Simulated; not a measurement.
# TiGe+ (doublet): PBE, BLYP, r2SCAN, B97M-V, PBE0, B3LYP, wB97M-V, B2PLYP over vertical gaps between states, def2-QZVPP

Aim: run TiGe+ (doublet) with these functionals over vertical gaps between states, and hold them against the top wave-function level at the same points.

The runs use an electronic-structure code, Gaussian basis; def2-QZVPP, all electrons in the functionals, frozen cores in the correlation of double hybrids and RPA.

Plan: PBE, BLYP, r2SCAN, B97M-V, PBE0, B3LYP, wB97M-V, B2PLYP, at charge 1, doublet; charge 1, quartet.

4 further runs of the same task are left out: 1 that didn't finish, 3 set aside as unsound or not needed.

## (1) The system

The geometry is a PBE0/def2-TZVP stationary point (not a proven minimum). No spin-orbit coupling is included. The filled d shell of Ge may be among the frozen orbitals whatever the setting's name suggests.

2 atoms, charge 1, spin multiplicity 2.

Atoms are counted from 1 here; the program's logs count them from 0.

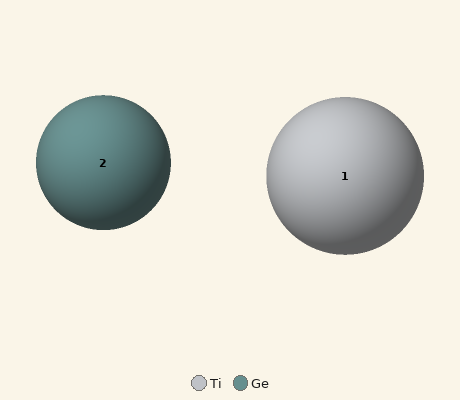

The structure; titanium light grey, germanium teal; atoms are numbered from 1 in the order of the file.

No dispersion term is added; B97M-V, wB97M-V hold VV10 nonlocal correlation. B3LYP takes the VWN-RPA correlation.

The geometry shown and the zero of energy belong to the point charge 1, doublet. The yardstick, RCCSD(T), and other wave-function levels (R restricted, U unrestricted, valence and pair active spaces) come from earlier runs.

## (2) PBE, charge 1, doublet

File in.yaml:

```yaml
crystal:
  periodic: [false, false, false]
  atoms:
    - {symbol: Ti, position_ang: [0.000000, 0.000000, 0.000000]}
    - {symbol: Ge, position_ang: [0.000000, 0.000000, 2.598600]}
basis:
  gaussian: {orbitals: "def2-QZVPP.json"}
total_charge: 1
magnetization: {spin_polarized: true, initial_magnetization: 1}
hamiltonian: {xc: {name: PBE}}
output: {orbitals: {seedname: orbitals}}
```

Run with:

```bash
$ dft run in.yaml --threads 2 --pin off --events-out ev --progress --plain --max-ram 24576MiB --backend cuda --devices 0, --max-vram 18GiB
```

What it wrote, shortened:

```text
Functional definition: PBE
  name "PBE"
  cite "Perdew, Burke & Ernzerhof, Phys. Rev. Lett. 77, 3865 (1996) doi:10.1103/PhysRevLett.77.3865"
  parent pbe
[...]
969 factors; their error is unknown
[...]
mean field -79610.38696126 eV, -2925.6277589678 hartree, gradient 3.1e-6 eV, S^2 1.752211; 44 other end points of the search recorded, 0 dependent functions left out
reference -79610.38699806 eV, -2925.6277603201 hartree; 27, 26 occupied and 155, 156 virtual orbitals, 969 factors
Total energy: -79610.38699806 eV, -2925.6277603201 hartree
```

It took 33 s on 1 × H100 (card shared with other runs) with 2 threads of AMD EPYC 7R13, shared host; peak host memory 0.86 GiB.

From the report: ⟨S²⟩ of the determinant 1.752 (pure doublet: 0.75). The determinant of PBE (⟨S²⟩ 1.75) is far from a pure spin state, so its energy mixes those of several spin states; that is harmless only where they are near-degenerate.

## (3) PBE, charge 1, quartet

Edit in.yaml of step 2 so:

```diff
@@ -8,3 +8,3 @@
 total_charge: 1
-magnetization: {spin_polarized: true, initial_magnetization: 1}
+magnetization: {spin_polarized: true, initial_magnetization: 3}
 hamiltonian: {xc: {name: PBE}}
```

Launched as before.

What it wrote, shortened:

```text
Functional definition: PBE
  name "PBE"
  cite "Perdew, Burke & Ernzerhof, Phys. Rev. Lett. 77, 3865 (1996) doi:10.1103/PhysRevLett.77.3865"
  parent pbe
[...]
969 factors; their error is unknown
[...]
mean field -79610.76120943 eV, -2925.6415123344 hartree, gradient 5.3e-6 eV, S^2 3.768425; 18 other end points of the search recorded, 0 dependent functions left out
reference -79610.76124727 eV, -2925.6415137251 hartree; 28, 25 occupied and 154, 157 virtual orbitals, 969 factors
Total energy: -79610.76124727 eV, -2925.6415137251 hartree
```

Wall time 43 s (1 × H100 (card shared with other runs) with 2 threads of AMD EPYC 7R13, shared host); peak host memory 0.85 GiB.

From the report: ⟨S²⟩ of the determinant 3.768 (pure quartet: 3.75).

From charge 1, doublet: -0.374 eV.

## (4) BLYP, charge 1, doublet

Edit in.yaml of step 3 so:

```diff
@@ -8,4 +8,3 @@
 total_charge: 1
-magnetization: {spin_polarized: true, initial_magnetization: 3}
-hamiltonian: {xc: {name: PBE}}
-output: {orbitals: {seedname: orbitals}}
+magnetization: {spin_polarized: true, initial_magnetization: 1}
+hamiltonian: {xc: {name: BLYP}}
```

Launched as before.

What it wrote, shortened:

```text
Functional definition: BLYP
  name "BLYP"
  cite "Becke, Phys. Rev. A 38, 3098 (1988) doi:10.1103/PhysRevA.38.3098"
  cite "Lee, Yang & Parr, Phys. Rev. B 37, 785 (1988) doi:10.1103/PhysRevB.37.785"
[...]
969 factors; their error is unknown
[...]
mean field -79627.77476494 eV, -2926.2667489671 hartree, gradient 9.9e-6 eV, S^2 1.710272; 35 other end points of the search recorded, 0 dependent functions left out
reference -79627.77502308 eV, -2926.2667584539 hartree; 27, 26 occupied and 155, 156 virtual orbitals, 969 factors
Total energy: -79627.77502308 eV, -2926.2667584539 hartree
```

Run time: 30 s. Hardware: 1 × H100 (card shared with other runs) with 2 threads of AMD EPYC 7R13, shared host; peak host memory 0.86 GiB.

From the report: ⟨S²⟩ of the determinant 1.710 (pure doublet: 0.75). The determinant of BLYP (⟨S²⟩ 1.71) is far from a pure spin state, so its energy mixes those of several spin states; that is harmless only where they are near-degenerate.

## (5) BLYP, charge 1, quartet

Edit in.yaml of step 4 so:

```diff
@@ -8,3 +8,3 @@
 total_charge: 1
-magnetization: {spin_polarized: true, initial_magnetization: 1}
+magnetization: {spin_polarized: true, initial_magnetization: 3}
 hamiltonian: {xc: {name: BLYP}}
```

Launched as before.

What it wrote, shortened:

```text
Functional definition: BLYP
  name "BLYP"
  cite "Becke, Phys. Rev. A 38, 3098 (1988) doi:10.1103/PhysRevA.38.3098"
  cite "Lee, Yang & Parr, Phys. Rev. B 37, 785 (1988) doi:10.1103/PhysRevB.37.785"
[...]
969 factors; their error is unknown
[...]
mean field -79628.09119129 eV, -2926.2783774211 hartree, gradient 2.0e-5 eV, S^2 3.754736; 9 other end points of the search recorded, 0 dependent functions left out
reference -79628.09145019 eV, -2926.2783869355 hartree; 28, 25 occupied and 154, 157 virtual orbitals, 969 factors
Total energy: -79628.09145019 eV, -2926.2783869355 hartree
```

Wall time 28 s (1 × H100 (card shared with other runs) with 2 threads of AMD EPYC 7R13, shared host); peak host memory 0.85 GiB.

From the report: ⟨S²⟩ of the determinant 3.755 (pure quartet: 3.75).

From charge 1, doublet: -0.316 eV.

## (6) r2SCAN, charge 1, doublet

Edit in.yaml of step 5 so:

```diff
@@ -8,3 +8,3 @@
 total_charge: 1
-magnetization: {spin_polarized: true, initial_magnetization: 3}
-hamiltonian: {xc: {name: BLYP}}
+magnetization: {spin_polarized: true, initial_magnetization: 1}
+hamiltonian: {xc: {name: r2SCAN}}
```

Launched as before.

What it wrote, shortened:

```text
Functional definition: r2SCAN
  name "r2SCAN"
  cite "Furness, Kaplan, Ning, Perdew & Sun, J. Phys. Chem. Lett. 11, 8208 (2020) doi:10.1021/acs.jpclett.0c02405"
  cite "Furness, Kaplan, Ning, Perdew & Sun, J. Phys. Chem. Lett. 11, 9248 (2020) doi:10.1021/acs.jpclett.0c03077"
  parent r2scan
[...]
969 factors; their error is unknown
[...]
mean field -79623.64549704 eV, -2926.1150011708 hartree, gradient 4.0e-6 eV, S^2 2.219472; 24 other end points of the search recorded, 0 dependent functions left out
reference -79623.64551374 eV, -2926.1150017844 hartree; 27, 26 occupied and 155, 156 virtual orbitals, 969 factors
Total energy: -79623.64551374 eV, -2926.1150017844 hartree
```

It took 34 s on 1 × H100 (card shared with other runs) with 2 threads of AMD EPYC 7R13, shared host; peak host memory 0.9 GiB.

From the report: ⟨S²⟩ of the determinant 2.219 (pure doublet: 0.75). The determinant of r2SCAN (⟨S²⟩ 2.22) is far from a pure spin state, so its energy mixes those of several spin states; that is harmless only where they are near-degenerate.

## (7) r2SCAN, charge 1, quartet

Edit in.yaml of step 6 so:

```diff
@@ -8,3 +8,3 @@
 total_charge: 1
-magnetization: {spin_polarized: true, initial_magnetization: 1}
+magnetization: {spin_polarized: true, initial_magnetization: 3}
 hamiltonian: {xc: {name: r2SCAN}}
```

Same command.

What it wrote, shortened:

```text
Functional definition: r2SCAN
  name "r2SCAN"
  cite "Furness, Kaplan, Ning, Perdew & Sun, J. Phys. Chem. Lett. 11, 8208 (2020) doi:10.1021/acs.jpclett.0c02405"
  cite "Furness, Kaplan, Ning, Perdew & Sun, J. Phys. Chem. Lett. 11, 9248 (2020) doi:10.1021/acs.jpclett.0c03077"
  parent r2scan
[...]
969 factors; their error is unknown
[...]
mean field -79623.91903678 eV, -2926.1250535709 hartree, gradient 2.6e-6 eV, S^2 4.029968; 11 other end points of the search recorded, 0 dependent functions left out
reference -79623.91905387 eV, -2926.1250541991 hartree; 28, 25 occupied and 154, 157 virtual orbitals, 969 factors
Total energy: -79623.91905387 eV, -2926.1250541991 hartree
```

Wall time 37 s (1 × H100 (card shared with other runs) with 2 threads of AMD EPYC 7R13, shared host); peak host memory 0.89 GiB.

From the report: ⟨S²⟩ of the determinant 4.030 (pure quartet: 3.75).

From charge 1, doublet: -0.274 eV.

## (8) B97M-V, charge 1, doublet

Edit in.yaml of step 7 so:

```diff
@@ -8,3 +8,3 @@
 total_charge: 1
-magnetization: {spin_polarized: true, initial_magnetization: 3}
-hamiltonian: {xc: {name: r2SCAN}}
+magnetization: {spin_polarized: true, initial_magnetization: 1}
+hamiltonian: {xc: {name: B97M-V}}
```

Launched as before.

What it wrote, shortened:

```text
Functional definition: B97M-V
  name "B97M-V"
  cite "Mardirossian & Head-Gordon, J. Chem. Phys. 142, 074111 (2015) doi:10.1063/1.4907719"
  cite "Becke, J. Chem. Phys. 107, 8554 (1997) doi:10.1063/1.475007"
  cite "Vydrov & Van Voorhis, J. Chem. Phys. 133, 244103 (2010) doi:10.1063/1.3521275"
  # Of w^i u^j: cxij and so on, Table III.
[...]
  gx(w, u) = cx00 + cx01*u + cx02*u^2 + (cx10 + cx11*u)*w
  gss(w, u) = css00 + css02*u^2 + css10*w + (css32*w^3 + css42*w^4)*u^2
  gos(w, u) = cos00 + cos01*u + cos03*u^3 + cos10*w + cos32*w^3*u^2
[...]
      + integral(e_c_pw_mod_opposite_spin*gos(b97_w_opposite, b97_u_opposite)) + vv10(b, c)
969 factors; their error is unknown
[...]
mean field -79608.11243852 eV, -2925.5441717988 hartree, gradient 9.0e-6 eV, S^2 1.868646; 26 other end points of the search recorded, 0 dependent functions left out
reference -79608.11249235 eV, -2925.5441737772 hartree; 27, 26 occupied and 155, 156 virtual orbitals, 969 factors
Total energy: -79608.11249235 eV, -2925.5441737772 hartree
```

Wall time 3.1 min (1 × H100 (card shared with other runs) with 2 threads of AMD EPYC 7R13, shared host); peak host memory 0.99 GiB.

From the report: ⟨S²⟩ of the determinant 1.869 (pure doublet: 0.75). The determinant of B97M-V (⟨S²⟩ 1.87) is far from a pure spin state, so its energy mixes those of several spin states; that is harmless only where they are near-degenerate.

## (9) B97M-V, charge 1, quartet

Edit in.yaml of step 8 so:

```diff
@@ -8,3 +8,3 @@
 total_charge: 1
-magnetization: {spin_polarized: true, initial_magnetization: 1}
+magnetization: {spin_polarized: true, initial_magnetization: 3}
 hamiltonian: {xc: {name: B97M-V}}
```

The command is unchanged.

What it wrote, shortened:

```text
Functional definition: B97M-V
  name "B97M-V"
  cite "Mardirossian & Head-Gordon, J. Chem. Phys. 142, 074111 (2015) doi:10.1063/1.4907719"
  cite "Becke, J. Chem. Phys. 107, 8554 (1997) doi:10.1063/1.475007"
  cite "Vydrov & Van Voorhis, J. Chem. Phys. 133, 244103 (2010) doi:10.1063/1.3521275"
  # Of w^i u^j: cxij and so on, Table III.
[...]
  gx(w, u) = cx00 + cx01*u + cx02*u^2 + (cx10 + cx11*u)*w
  gss(w, u) = css00 + css02*u^2 + css10*w + (css32*w^3 + css42*w^4)*u^2
  gos(w, u) = cos00 + cos01*u + cos03*u^3 + cos10*w + cos32*w^3*u^2
[...]
      + integral(e_c_pw_mod_opposite_spin*gos(b97_w_opposite, b97_u_opposite)) + vv10(b, c)
969 factors; their error is unknown
[...]
mean field -79608.56219032 eV, -2925.5606998727 hartree, gradient 1.4e-5 eV, S^2 3.787917; 9 other end points of the search recorded, 0 dependent functions left out
reference -79608.56224442 eV, -2925.5607018608 hartree; 28, 25 occupied and 154, 157 virtual orbitals, 969 factors
Total energy: -79608.56224442 eV, -2925.5607018608 hartree
```

It took 39 s on 1 × H100 (card shared with other runs) with 2 threads of AMD EPYC 7R13, shared host; peak host memory 0.97 GiB.

From the report: ⟨S²⟩ of the determinant 3.788 (pure quartet: 3.75).

From charge 1, doublet: -0.450 eV.

## (10) PBE0, charge 1, doublet

Edit in.yaml of step 9 so:

```diff
@@ -8,3 +8,4 @@
 total_charge: 1
-magnetization: {spin_polarized: true, initial_magnetization: 3}
-hamiltonian: {xc: {name: B97M-V}}
+magnetization: {spin_polarized: true, initial_magnetization: 1}
+hamiltonian: {xc: {name: PBE0}}
+output: {orbitals: {seedname: orbitals}}
```

The command is unchanged.

What it wrote, shortened:

```text
Functional definition: PBE0
  name "PBE0"
  cite "Adamo & Barone, J. Chem. Phys. 110, 6158 (1999) doi:10.1063/1.478522"
  cite "Perdew, Burke & Ernzerhof, Phys. Rev. Lett. 77, 3865 (1996) doi:10.1103/PhysRevLett.77.3865"
  parent pbe
[...]
1095 factors; their error is unknown
[...]
mean field -79612.19082093 eV, -2925.6940495882 hartree, gradient 9.1e-6 eV, S^2 2.082976; 32 other end points of the search recorded, 0 dependent functions left out
reference -79612.19084901 eV, -2925.6940506199 hartree; 27, 26 occupied and 155, 156 virtual orbitals, 1095 factors
Total energy: -79612.19084901 eV, -2925.6940506199 hartree
```

Wall time 90 s (1 × H100 (card shared with other runs) with 2 threads of AMD EPYC 7R13, shared host); peak host memory 0.84 GiB.

From the report: ⟨S²⟩ of the determinant 2.083 (pure doublet: 0.75). The determinant of PBE0 (⟨S²⟩ 2.08) is far from a pure spin state, so its energy mixes those of several spin states; that is harmless only where they are near-degenerate.

[end of part 1 of 2]
